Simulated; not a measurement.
**Single-point calculation, with input and output: GeH$_{6}$Se**

The run: single-point calculation of GeH$_{6}$Se. Method and program: RKS B2PLYP (frozen core)/def2-TZVPPD.

The geometry is a complex of two molecules. The geometry comes from this level: PBE0-D4/def2-TZVP.

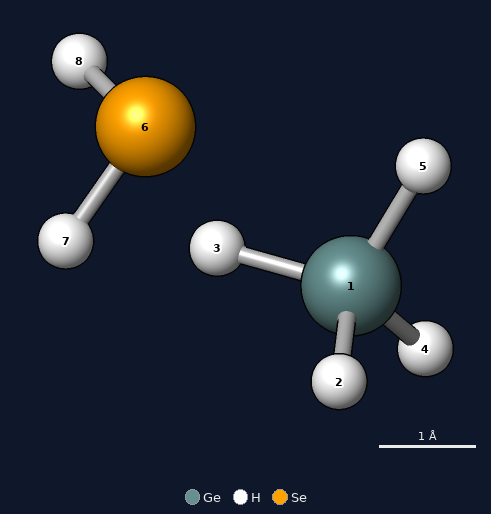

**Figure 1.** The structure (ball-and-stick view, seen at a tilt; atoms are numbered from 1 in the order of the input). Sticks mark near contacts.

## Input file
```yaml
crystal:
  periodic: [false, false, false]
  atoms:
    - {symbol: Ge, position_ang: [0.043404, 0.053349, -1.474558]}
    - {symbol: H, position_ang: [0.259123, -1.412769, -1.079808]}
    - {symbol: H, position_ang: [-1.163523, 0.620462, -0.715051]}
    - {symbol: H, position_ang: [-0.234664, 0.133640, -2.984864]}
    - {symbol: H, position_ang: [1.295782, 0.873824, -1.145822]}
    - {symbol: Se, position_ang: [0.613797, -0.162877, 2.477201]}
    - {symbol: H, position_ang: [-0.518236, -1.093092, 2.407740]}
    - {symbol: H, position_ang: [-0.295683, 0.987464, 2.514963]}
basis:
  gaussian: {orbitals: "def2-TZVPPD.json"}
hamiltonian: {xc: {name: B2PLYP}}
```

Run as:
```bash
dft run in.yaml --threads 4 --pin off --events-out ev --progress --plain --max-ram 9574MiB
```

## Log
```
Functional definition: B2PLYP
  name "B2PLYP"
  cite "Grimme, J. Chem. Phys. 124, 034108 (2006) doi:10.1063/1.2148954"
  cite "Becke, Phys. Rev. A 38, 3098 (1988) doi:10.1103/PhysRevA.38.3098"
  cite "Lee, Yang & Parr, Phys. Rev. B 37, 785 (1988) doi:10.1103/PhysRevB.37.785"
  parameter a = 0.53
  parameter c = 0.27
  exchange = (1 - a)*b88_x + a*exact_x
  correlation = (1 - c)*lyp_c + c*(mp2_os + mp2_ss)
1226 factors; integrals over basis functions are off by at most 1.4e-3 eV
mean field evaluation 1: about -121939.1828 eV, gradient 1.3e1 eV
mean field evaluation 2: about -121939.2244 eV, gradient 1.3e1 eV
mean field evaluation 4: about -121939.5537 eV, gradient 1.8e0 eV
mean field evaluation 8: about -121939.5569 eV, gradient 1.2e-1 eV
mean field evaluation 16: about -121939.5570 eV, gradient 7.0e-6 eV
mean field -121939.55696507 eV, -4481.1960648661 hartree, gradient 7.1e-6 eV, S^2 0.000000; 0 other end points of the search recorded, 0 dependent functions left out
18 core orbitals not correlated: weight in the atoms' cores, before any rotation towards them, 1.000 or more for the frozen orbitals, at most 0.000 for the correlated occupied ones
reference -121939.55715232 eV, -4481.1960717474 hartree; 18, 18 occupied and 177, 177 virtual orbitals, 1226 factors
second order -18.81500303 eV of doubles, -0.00000000 eV of singles
Total energy: -121944.63720314 eV, -4481.3827601716 hartree
```

## Results in brief

| quantity | value |
| --- | --- |
| outcome | converged |
| total energy | −121944.6372 eV |
| mean-field energy | −121939.5572 eV |
| SCF solution under orbital rotations | stable |
| hardware | 4 threads of AMD EPYC, 31 GiB of memory available, shared host |
| wall time | 1.9 s (CPU time 6.7 s) |
| peak memory | 0.51 GiB |
